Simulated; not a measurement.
# Monolayer SnO: surface electronic structure

Aim: the bands that angle-resolved photoemission would see on monolayer SnO, and the vacuum level.

Calculated with an electronic-structure code; DFT, PBE, plane-wave PAW, default files, scalar-relativistic, in the first sound run; inputs show where later runs differ.

### 1. Set-up

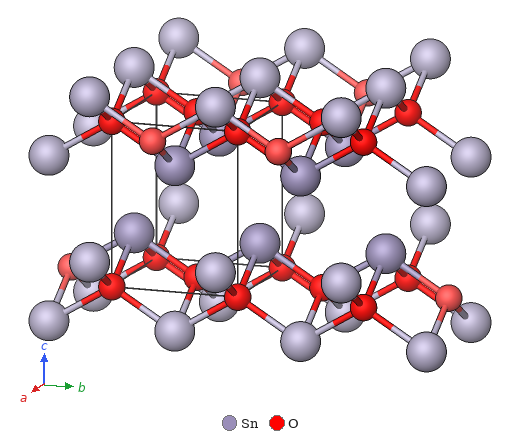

The starting structure, seen slightly off an axis (tin purple, oxygen red). 1×2×1 cells are drawn. Some periodic images of atoms are drawn too.

### 2. The crystal that the slab is cut from

The crystal itself, as given and without relaxation, is the reference for what the surface changes.

File input.yaml:

```yaml
crystal:
  lattice:
    - [3.7986, 0.0, 0.0]
    - [0.0, 3.7986, 0.0]
    - [0.0, 0.0, 4.8408]
  atoms:
    - { symbol: Sn, position: [0.0, 0.5, 0.7631] }
    - { symbol: Sn, position: [0.5, 0.0, 0.2369] }
    - { symbol: O, position: [0.5, 0.5, 0.0] }
    - { symbol: O, position: [0.0, 0.0, 0.0] }
kpoints:
  mp_grid: { grid: [8, 8, 6] }
scf:
  occupations: { method: fermi_dirac, width: 0.02 }
  n_extra_bands: 12
hamiltonian:
  xc: pbe
  pseudopotentials: { kind: paw }
output:
  forces: true
  stress: true
  efg: { contact_densities: true }
  dos:
    projected: true
    de: 0.05
    e_range: [-30, 12]
    nscf_kmesh: { grid: [10, 10, 8] }
```

Run with:

```sh
dft run input.yaml --threads 2 --pin off --max-ram 4096MiB --backend cpu --events-out ev --progress --plain --runs-dir out
```

Numbers of over 12 decimals in the logs are rounded to 6 here.

What it wrote:

```text
scf.n_extra_bands = 12 over 20 filled bands (N_el = 40.0): the run solves 32 bands
Sn: output.efg is read without spin–orbit coupling, which moves field gradients at and beside such atoms by some per cent and up to a factor of two; PAW files take it under magnetization.noncollinear and magnetization.spin_orbit
Engine: dft, aarch64-unknown-linux-gnu
Pseudopotentials: kind: paw
Pseudopotential: Sn, paw, valence charge 14, recommended cutoff 420 eV (normal), Sn.paw
Pseudopotential: O, paw, valence charge 6, recommended cutoff 420 eV (normal), O.paw
Functional definition: PBE
  parameter kappa = 0.804
  parameter beta = 0.066725
  exchange = pbe_x(kappa = kappa, mu = beta*pi^2/3)
  correlation = pbe_c(beta = beta)
Crystal: 4 atoms, lattice volume = 69.850 Å³
Basis set: ecut = 420 eV, 1361 PW (Γ), exchange–correlation on 54×54×72 points (8 copies of the dense FFT grid, shifted against one another)
Bands: 32, of which v1, the nominal top of the filled ones, is band 20 counted from 1 (19 counted from 0)
Symmetry: 16 space group operations
Space group: P4/nmm (ITA 129), of the structure as read, at distance tolerance 4.1e-5 Å
k-points: 60 of 384
Non-local potential: Sn, projectors of the file, l = 0: 2, l = 1: 2, l = 2: 2, l = 3: 2
Non-local potential: O, projectors of the file, l = 0: 2, l = 1: 2, l = 2: 1
PAW form: soft (Blöchl's): semilocal exchange-correlation on the pseudo side does not see the compensation charge
PAW one-centre angular grid: Sn, 590 points (default); XC on 64 Gauss nodes
PAW one-centre angular grid: O, 110 points (default); XC on 64 Gauss nodes
Initial density: superposition of atomic densities (neutral atoms: chi_scale 0, normalization atom), corrected by the library's trained network
Initial wavefunctions: pseudopotential atomic-orbital guess
Functional: x = pbe(κ = 0.804, μ = 0.219515), c = pbe(β = 0.066725)
SCF iter   1: F=—  HF=-13183.346169 eV  |F-HF|=—  |Δ(HF+E_count)|=         —  Δρ=1.59e-3  dr2=1.11e-3  ethr=1.77e-3  ⟨swp⟩=6.3  Hψ=9336  notcnv=0  defer=82
preconditioner: auto → Resta (q_TF=auto, 2.486 Å⁻¹)  ε∞=2.5  [insulator: Δε(μ)=0.065 eV  Ē_g=22.623 eV  σ=0.020 eV  W_gap=0.67  n_scr=18 (ndim 8)  ℏωp=28.1 eV  f_vac=0.019  D(μ)=0.18/eV (n_scr^D=0)  ε∞_Penn≈2.5]
SCF iter   2: F=—  HF=-13183.345456 eV  |F-HF|=—  |Δ(HF+E_count)|=   7.12e-4  Δρ=9.47e-4  dr2=3.52e-4  ethr=2.79e-6  ⟨swp⟩=2.1  Hψ=4038  notcnv=0  defer=275
SCF iter   3: F=—  HF=-13183.345751 eV  |F-HF|=—  |Δ(HF+E_count)|=   2.95e-4  Δρ=3.20e-4  dr2=4.30e-5  ethr=8.79e-7  ⟨swp⟩=2.0  Hψ=3192  notcnv=0  defer=275
SCF iter   4: F=—  HF=-13183.345798 eV  |F-HF|=—  |Δ(HF+E_count)|=   4.64e-5  Δρ=9.86e-5  dr2=4.96e-6  ethr=1.08e-7  ⟨swp⟩=2.0  Hψ=2122  notcnv=0  defer=275
SCF iter   5: F=—  HF=-13183.345800 eV  |F-HF|=—  |Δ(HF+E_count)|=   2.37e-6  Δρ=2.66e-5  dr2=6.11e-7  ethr=1.24e-8  ⟨swp⟩=2.0  Hψ=2842  notcnv=0  defer=275
SCF iter   6: F=—  HF=-13183.345800 eV  |F-HF|=—  |Δ(HF+E_count)|=   2.10e-7  Δρ=2.59e-5  dr2=4.11e-7  ethr=2.50e-10  ⟨swp⟩=10.4  Hψ=10526  notcnv=0
SCF iter   7: F=-13183.345800 eV  HF=-13183.345800 eV  |F-HF|=4.13e-8  |Δ(HF+E_count)|=   9.17e-8  Δρ=8.85e-6  dr2=4.76e-8  ethr=2.50e-10  ⟨swp⟩=3.0  Hψ=5982  notcnv=0
SCF 1 converged in 7 iterations: F = -13183.345800 eV  dr2 = 4.76e-8
  greatest PAW one-centre occupation: 0.994 electrons in one spin orbital (limit 2), on the Sn atom at site 1 (counted from 0), in its partial waves of l = 2
NSCF: frozen V_eff on 105 k-points
SCF converged after 7 iterations
Free energy (F): -13183.345800 eV
Harris-Foulkes:  -13183.345800 eV  (|F-HF|=4.13e-8)
Internal energy: -13183.345520 eV  (E = F + TS)
E sigma→0 (E₀):  -13183.345660 eV
Entropy (-TS):   -0.000280 eV (-0.070 meV/atom)
Fermi energy:    10.115463 eV
--- Per-component energies (eV) ---
  E_band       = -183.033819
  E_kinetic    = 725.325032
  E_local      = -2674.873167  (includes V_loc(G=0)·N_el)
  E_nonlocal   = 32.265382
  E_hartree    = 1448.966409
  E_xc         = -913.298604
  E_vxc        = -381.112718  (∫ρ·V_xc dr)
  E_paw        = -8589.429784  (= ΣΔE_a)
  E_vpaw       = -782.578555  (= ΣTr[D̂ρ^β])
  E_aug_tail   = 0.004835  (compensation charges beyond the density's cutoff)
  E_ewald      = -3212.305623
  E_smearing   = -0.000280  (= −TS)
  E_closure    = -0.000000  (closes the sum)
  Σ components = -13183.345800   (vs F -13183.345800, Δ=0.00e0)
--- Forces (eV/Å), atoms counted from 1 ---
  atom   1  Sn     0.00000000     0.00000000    -0.50316116
  atom   2  Sn     0.00000000     0.00000000     0.50316116
  atom   3  O      0.00000000     0.00000000     0.00000000
  atom   4  O      0.00000000     0.00000000     0.00000000
  max |Σ_I F_I| component: 1.67e-16 eV/Å
--- Stress (GPa, compression-positive) ---
        5.202535       0.000000       0.000000
        0.000000       5.202535       0.000000
        0.000000       0.000000       4.024568
  P = ⅓ Tr σ = 4.8099 GPa (48.099 kbar)
--- PAW observables at the nuclei: V_zz in 10²¹ V/m², potentials from the cell's mean, atoms counted from 1 ---
  atom   1  Sn V_zz =   -17.620359   η = 0.0000   by run symmetry: allowed
            electrostatic potential = -8173.217589 V   contact ρ = 1236420.546461 e/Å³
  atom   2  Sn V_zz =   -17.620359   η = 0.0000   by run symmetry: allowed
            electrostatic potential = -8173.217589 V   contact ρ = 1236420.546461 e/Å³
  atom   3  O  V_zz =    +0.107644   η = 0.0000   by run symmetry: allowed
            electrostatic potential = -625.712378 V   contact ρ = 2159.088187 e/Å³
  atom   4  O  V_zz =    +0.107644   η = 0.0000   by run symmetry: allowed
            electrostatic potential = -625.712378 V   contact ρ = 2159.088187 e/Å³
--- Band table (eV; the first three rows and the last of 60) ---
  k-point 0: bands = [... 16 lower, 6.5220, 6.8244, 6.8244, 10.0833, 12.1975, 14.4224, 14.7629, 14.7629, ... 8 higher]
  k-point 1: bands = [... 16 lower, 6.5049, 6.8209, 6.8209, 9.8210, 11.9014, 14.0325, 14.0325, 14.4951, ... 8 higher]
  k-point 2: bands = [... 16 lower, 6.4718, 6.8122, 6.8122, 8.8744, 11.7412, 13.3026, 13.3026, 14.0747, ... 8 higher]
  k-point 59: bands = [... 16 lower, 7.3627, 7.3627, 7.4901, 7.4901, 12.3947, 12.3947, 14.1078, 14.1078, ... 8 higher]
```

The job ended after 10 s (2 threads of Arm Neoverse V1, shared host; peak memory 0.44 GiB).

Reading the cycles: dr2 is the Hartree energy of the density residual (eV), the measure of convergence; HF is the Harris–Foulkes estimate of the energy, which meets the free energy F at convergence.

This step gave:

* free energy: -13183.3458 eV
* energy at zero smearing: -13183.3457 eV
* Fermi energy: 10.12 eV
* gap by band count: 0.05624 eV
* symmetry operations: 16
* pressure: 4.810 GPa
* zero of energy: Fermi level
* share of occupied states in no projected shell: 0.0032 of the occupied states in the window
* DOS at the Fermi level: 0.0282 states/eV/cell

The DOS has structure finer than the step of the table below, so its rows give means over 2.5 eV, whole bins alone (the curve runs from -23.6 to 11.8 eV). Peaks (eV: height): total -22.02: 18.4, -21.62: 95.0; O 2p -6.12: 2.29, -5.42: 2.44, -4.03: 1.96, -3.33: 2.42; Sn 5s -8.82: 1.19, -6.12: 0.290, -2.42: 0.680, 3.17: 0.464; Sn 5p 2.67: 1.48, 3.17: 1.35, 5.08: 1.67, 6.28: 2.84; O 2s -22.02: 2.25, -18.62: 2.49.

Table of DOS by E, zero at the Fermi level; means over each step; values in states/eV/cell:

```tsv
E (eV)	total	O 2p	Sn 5s	Sn 5p	O 2s	Sn 4d
-20.0	0.777	0.00432	0.0548	0.112	0.504	0.0994
-17.5	0.823	0.00233	0.00751	0.0718	0.624	0.116
-15.0	0	0	0	0	0	0
-12.5	0	0	0	0	0	0
-10.0	0.317	0.152	0.142	0.0188	0.00198	0.00105
-7.5	1.48	0.746	0.518	0.153	0.0526	0.00539
-5.0	2.36	1.77	0.0987	0.415	0.0381	0.0134
-2.5	2.03	1.21	0.356	0.427	0.0131	0.00604
0.0	0.302	0.0885	0.0941	0.0976	0.0106	4.5e-4
2.5	1.76	0.283	0.221	1.06	0.0947	0.00223
5.0	1.84	0.223	0.0636	1.26	0.0472	0.00102
7.5	1.93	0.185	0.0237	0.945	0.0151	5.1e-4
10.0	1.09	0.0171	0.00187	0.0690	0.00255	0
```

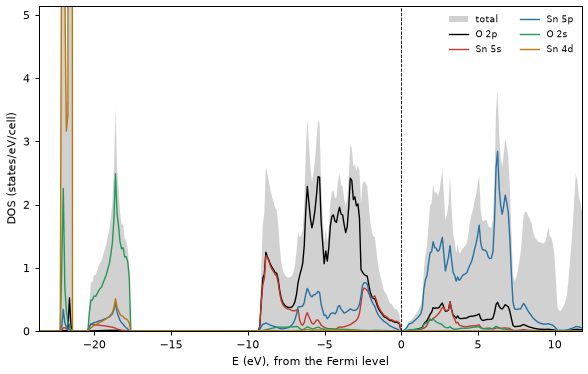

DOS, plotted against E. The peaks of deep states run off the scale.

The spectra weight each projected shell by its atomic cross section (Dirac–Hartree–Slater) and angular factor, for unpolarised light with the analyser at 45° from the beam. Broadening, on top of any smearing of the DOS itself: a Gaussian of 0.2 eV and a Lorentzian of 0.1 eV plus 0.08 times the binding energy (full widths), Fermi edge at 300 K. Curves are cut 10 eV under the photon energy, above any shell that the free atom's threshold puts out of reach, or at the lower edge of the window: 23.6 eV at 40.8 eV, 23.6 eV at 1486.7 eV and 23.6 eV at 5950 eV. Dipole terms alone, which is rough above 3 keV; no background, satellites or final-state effects.

Share of each shell in the spectrum's area (%), by photon energy:

```tsv
shell	40.8 eV	1486.7 eV	5950 eV
Sn 5s	0.3	2.3	10.0
Sn 5p	0.6	1.4	4.2
Sn 4d	60.5	91.6	81.0
O 2s	2.8	3.8	4.5
O 2p	35.8	0.9	0.3
```

The DOS rests on a finite mesh, so a small value at the Fermi level is uncertain. At the Fermi level the DOS is 0.03 states/eV a cell, a small value.

### 3. Relaxing the atoms

System of this step: SnO. The cell holds 4 atoms: 2 Sn and 2 O. Its edges and angles: a = 3.799 Å, b = 3.799 Å, c = 17.294 Å, α = 90.0°, β = 90.0°, γ = 90.0°. It derives from SnO. How the cell was made: sheets cut from a layered crystal; 1 sheet. Regions: L1, 1 atom (1 Sn); L2, 2 atoms (2 O); L3, 1 atom (1 Sn). Vacuum lies along c.

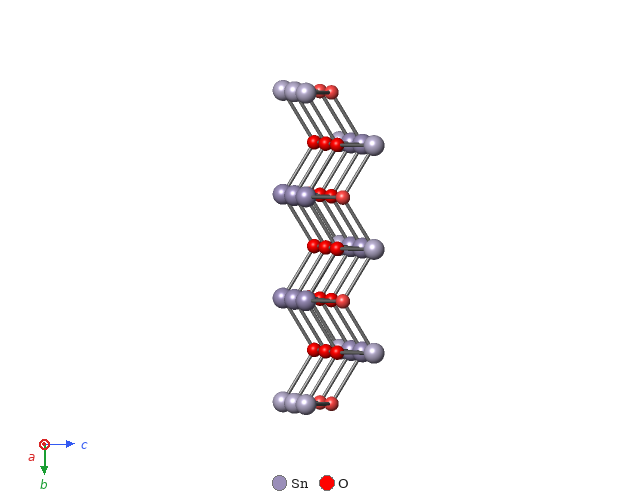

The cell of this step (tin purple, oxygen red). 2×2×1 cells are drawn. Some periodic images of atoms are drawn too.

The cut or typed positions aren't at rest, and spectra shift with geometry, so the relaxation comes first. A dispersion term is on.

File input.yaml:

```yaml
crystal:
  lattice:
    - [3.7986, 0.0, 0.0]
    - [0.0, 3.7986, 0.0]
    - [0.0, 0.0, 17.29357104]
  atoms:
    - { symbol: Sn, position: [0.5, 0.0, 0.566312823] }
    - { symbol: O, position: [0.5, 0.5, 0.5] }
    - { symbol: O, position: [0.0, 0.0, 0.5] }
    - { symbol: Sn, position: [0.0, 0.5, 0.433687177] }
kpoints:
  mp_grid: { grid: [6, 6, 1] }
scf:
  occupations: { method: fermi_dirac, width: 0.02 }
  n_extra_bands: 8
hamiltonian:
  xc: pbe
  pseudopotentials: { kind: paw }
  dispersion: d3bj
output:
  forces: true
  write_potential: true
  volumetric_format: []
relax:
  f_tol: 0.03
  max_steps: 45
  cell: { fix: [c, alpha, beta] }
```

What it wrote:

```text
[...]
Crystal: 4 atoms, lattice volume = 249.535 Å³
Basis set: ecut = 420 eV, 4881 PW (Γ), exchange–correlation on 54×54×240 points (8 copies of the dense FFT grid, shifted against one another)
Bands: 28, of which v1, the nominal top of the filled ones, is band 20 counted from 1 (19 counted from 0)
Symmetry: 16 space group operations
[...]
k-points: 10 of 36
[...]
SCF iter   1: F=—  HF=-13183.774944 eV  |F-HF|=—  |Δ(HF+E_count)|=         —  Δρ=1.86e-3  dr2=1.85e-2  ethr=1.77e-3  ⟨swp⟩=7.3  Hψ=1412  notcnv=0
[...]
SCF iter   7: F=-13183.776860 eV  HF=-13183.776860 eV  |F-HF|=3.40e-8  |Δ(HF+E_count)|=   4.57e-7  Δρ=1.03e-6  dr2=2.95e-9  ethr=2.50e-10  ⟨swp⟩=10.1  Hψ=1809  notcnv=0
SCF 1 converged in 7 iterations: F = -13183.776860 eV  dr2 = 2.95e-9
[...]
relax step   1: F+E_penalty+E_count = -13183.77685980 eV  Δ(F+E_penalty+E_count) = +0.000e0 eV  max|allowed force component| = 7.955e-1 eV/Å  Δτ_max = 0.0000 Å  P = +0.998 GPa  Ω = 249.535 Å³  fix = [c, alpha, beta]  reactions: c +1.169 GPa  (7 SCF iters, dr2 threshold 1.00e-7 eV, accepted)
Crystal: 4 atoms, lattice volume = 247.500 Å³
Basis set: ecut = 420 eV, 4817 PW (Γ), exchange–correlation on 54×54×240 points (8 copies of the dense FFT grid, shifted against one another)
[...]
iter 1 solved again at ethr=1.40e-4 eV; its pass at ethr=3.10e-3 eV (dr2=5.59e-2 eV) is discarded
[...]
SCF iter   7: F=-13183.787161 eV  HF=-13183.787161 eV  |F-HF|=1.40e-8  |Δ(HF+E_count)|=   3.43e-7  Δρ=3.08e-6  dr2=1.56e-8  ethr=1.00e-9  ⟨swp⟩=10.3  Hψ=1920  notcnv=0
SCF 2 converged in 7 iterations: F = -13183.787161 eV  dr2 = 1.56e-8
[...]
relax step   2: F+E_penalty+E_count = -13183.78716067 eV  Δ(F+E_penalty+E_count) = -1.030e-2 eV  max|allowed force component| = 6.104e-1 eV/Å  Δτ_max = 0.0802 Å  P = -0.310 GPa  Ω = 247.500 Å³  energy of the carried Pulay correction = +1.716e-3 eV  fix = [c, alpha, beta]  reactions: c -0.960 GPa  (7 SCF iters, dr2 threshold 4.00e-7 eV, accepted)
Crystal: 4 atoms, lattice volume = 250.867 Å³
Basis set: ecut = 420 eV, 4913 PW (Γ), exchange–correlation on 54×54×240 points (8 copies of the dense FFT grid, shifted against one another)
[...]
SCF iter   6: F=-13183.810750 eV  HF=-13183.810750 eV  |F-HF|=6.90e-8  |Δ(HF+E_count)|=   1.36e-6  Δρ=1.06e-5  dr2=2.99e-7  ethr=1.00e-9  ⟨swp⟩=8.7  Hψ=2096  notcnv=0
SCF 3 converged in 6 iterations: F = -13183.810750 eV  dr2 = 2.99e-7
relax step   3: F+E_penalty+E_count = -13183.81075024 eV  Δ(F+E_penalty+E_count) = -2.359e-2 eV  max|allowed force component| = 7.980e-3 eV/Å  Δτ_max = 0.0416 Å  P = +0.092 GPa  Ω = 250.867 Å³  energy of the carried Pulay correction = -1.115e-3 eV  fix = [c, alpha, beta]  reactions: c +0.009 GPa  (6 SCF iters, dr2 threshold 4.00e-7 eV, accepted)
[...]
relax step   4: F+E_penalty+E_count = -13183.81050685 eV  Δ(F+E_penalty+E_count) = +2.434e-4 eV  max|allowed force component| = 1.201e-2 eV/Å  Δτ_max = 0.0022 Å  P = +0.043 GPa  Ω = 251.706 Å³  energy of the carried Pulay correction = -1.815e-3 eV  fix = [c, alpha, beta]  reactions: c +0.012 GPa  (5 SCF iters, dr2 threshold 4.45e-8 eV, accepted)
[...]
relax step   5: F+E_penalty+E_count = -13183.81018464 eV  Δ(F+E_penalty+E_count) = +3.222e-4 eV  max|allowed force component| = 1.694e-4 eV/Å  Δτ_max = 0.0005 Å  P = -0.000 GPa  Ω = 252.198 Å³  energy of the carried Pulay correction = -2.225e-3 eV  fix = [c, alpha, beta]  reactions: c -0.007 GPa  (5 SCF iters, dr2 threshold 8.39e-9 eV, accepted)
[...]
SCF iter   6: F=-13183.812726 eV  HF=-13183.812726 eV  |F-HF|=1.49e-9  |Δ(HF+E_count)|=   5.88e-8  Δρ=6.02e-8  dr2=1.05e-11  ethr=1.00e-12  ⟨swp⟩=9.6  Hψ=1552  notcnv=0
SCF 6 converged in 6 iterations: F = -13183.812726 eV  dr2 = 1.05e-11
relax step   6: F+E_penalty+E_count = -13183.81272616 eV  Δ(F+E_penalty+E_count) = -2.542e-3 eV  max|allowed force component| = 6.957e-4 eV/Å  Δτ_max = 0.0000 Å  P = +0.010 GPa  Ω = 252.198 Å³  fix = [c, alpha, beta]  reactions: c -0.006 GPa  stress off target by 1.75e-2 GPa on what of the cell is left free  SCF on the basis re-selected at this cell (its energy is not comparable with the rows above)  (6 SCF iters)
basis re-selected at this cell: Δ(F+E_penalty+E_count) = -2.542e-3 eV, ΔP = +0.010 GPa vs the last step (what re-selecting the basis moved, of the pressure what is left beyond the Pulay correction that the steps carried, after the strain that the cell walked since its last selection, with what the two solves' SCF thresholds leave and, on support functions, any second-order correction that the steps lacked; it is no m [...]
WARN: The output density's exchange-correlation potential varies sharply where the density is thin. Do not read a vacuum level from v_tot or v_xc, or from such a field of the output density. On a cell that repeats whose density bears no net charge and no dipole along the vacuum's axis use v_es (v_loc + v_h of the components); under efield.dipole_correction with no amplitude use v_es + v_field, which holds any externa [...]
SCF converged after 6 iterations
Free energy (F): -13183.812726 eV
[...]
Internal energy: -13183.812726 eV  (E = F + TS)
E sigma→0 (E₀):  -13183.812726 eV
Fermi energy:    0.103160 eV
[...]
--- Forces (eV/Å), atoms counted from 1 ---
  atom   1  Sn     0.00000000     0.00000000    -0.00069574
  atom   2  O      0.00000000     0.00000000     0.00000000
  atom   3  O      0.00000000     0.00000000    -0.00000000
  atom   4  Sn     0.00000000     0.00000000     0.00069574
  max |Σ_I F_I| component: 5.55e-17 eV/Å
--- Stress (GPa, compression-positive) ---
        0.017513       0.000000       0.000000
        0.000000       0.017513       0.000000
        0.000000       0.000000      -0.005624
  P = ⅓ Tr σ = 0.0098 GPa (0.098 kbar)
--- Band table (eV; the first three rows and the last of 10) ---
  k-point 0: bands = [... 16 lower, -3.5099, -3.0980, -3.0980, -1.5021, 1.6764, 1.7683, 3.7865, 3.9571, ... 4 higher]
  k-point 1: bands = [... 16 lower, -3.7853, -3.3370, -3.0449, -1.4704, 2.2763, 2.2794, 3.1826, 4.1388, ... 4 higher]
  k-point 2: bands = [... 16 lower, -4.3307, -3.9533, -2.6937, -1.5164, 2.0979, 2.3991, 3.4831, 3.8789, ... 4 higher]
  k-point 9: bands = [... 16 lower, -2.4532, -2.4532, -2.1247, -2.1247, 1.6730, 1.6730, 3.7817, 3.7817, ... 4 higher]
--- Relaxed structure (5 steps of the walk, 5 accepted, 1 SCFs on fresh bases) ---
  F+E_penalty+E_count = -13183.81272616 eV   max|allowed force component| = 6.957e-4 eV/Å   (the final SCF, on the basis selected at the relaxed cell)
  cell:  # Å, volume = 252.1983 Å³
    - [3.818816, 0, 0.0]
    - [0, 3.818816, 0.0]
    - [0.0, 0.0, 17.29357104]
  atoms:
    - { symbol: Sn, position: [0.5, 0, 0.568387] }
    - { symbol: O, position: [0.5, 0.5, 0.5] }
    - { symbol: O, position: [0, 0, 0.5] }
    - { symbol: Sn, position: [0, 0.5, 0.431613] }
```

It took 12 s on 2 threads; peak memory 0.49 GiB.

Relaxation path:

```tsv
step	energy less that of the first step (eV)	largest force component (eV/Å)	pressure (GPa)	volume (Å³)
1	0.0000	0.7955	1.00	249.54
2	-0.0103	0.6104	-0.31	247.50
3	-0.0339	0.0080	0.09	250.87
4	-0.0336	0.0120	0.04	251.71
5	-0.0333	0.0002	0.00	252.20
6*	-0.0359	0.0007	0.01	252.20
```

Relaxation steps marked * repeat the geometry before them on a plane-wave basis chosen anew for their cell, so energy and pressure can jump there.

Forces are held to the 16 operations that the run works with; a distortion that breaks them can't arise in this run.

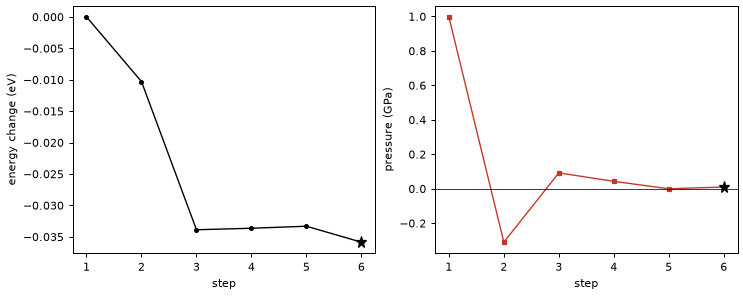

Energy and pressure along the relaxation. Stars mark steps on a basis chosen anew.

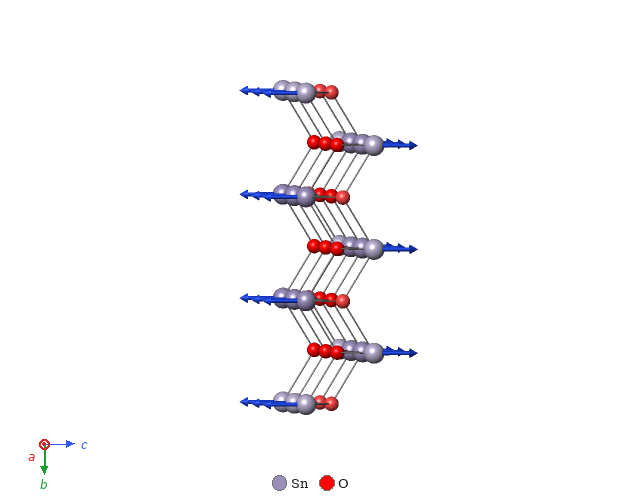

Displacements in the relaxation, exaggerated, measured against the changing cell; the longest in the cell stands for 0.04 Å. 2×2×1 cells are drawn. Some periodic images of atoms are drawn too.

```tsv
cell as run	before	after	change
a (Å)	3.799	3.819	+0.5 %
b (Å)	3.799	3.819	+0.5 %
```

The atoms that moved most (Å, along periodic axes as changes of fractional coordinates times the final cell, across vacuum about the mean position):

```tsv
atom	dx	dy	dz	length
Sn1	0.000	0.000	0.036	0.036
Sn4	0.000	0.000	-0.036	0.036
```

Final coordinates:

```xyz
4
Lattice="3.8188 0.0000 0.0000 0.0000 3.8188 0.0000 0.0000 0.0000 17.2936" Properties=species:S:1:pos:R:3
Sn    1.9094    0.0000    9.8294
O     1.9094    1.9094    8.6468
O     0.0000    0.0000    8.6468
Sn    0.0000    1.9094    7.4641
```

Numbers from this step:

| Item | Value |
| --- | --- |
| free energy | -13183.8127 eV |
| Fermi energy | 0.1032 eV |
| pressure | 0.009801 GPa |
| gap on the k-mesh | 3.113 eV |
| ionisation potential, upper face | 5.407 eV |
| upper vacuum level less the lowest empty level (Kohn–Sham affinity) | 2.294 eV |
| ionisation potential, lower face | 5.407 eV |

The relaxation ends with a largest force component of 7.0e-4 eV/Å.

[end of part 1 of 3]

[Logs are printed without paths, hosts, clocks, repeated set-up lines and the standing remarks that a program may print on its own settings, such as how far it seeks lower states.]

[Hosts, paths, dates, database ids (printed as entryN), source tags and the programs' standing remarks are cut or masked in the printed files.]

[Maps of the electrostatic potential energy from the program leave out the sawtooth potential of an applied field or a dipole correction, so their vacuum need not be flat; work functions include it.]
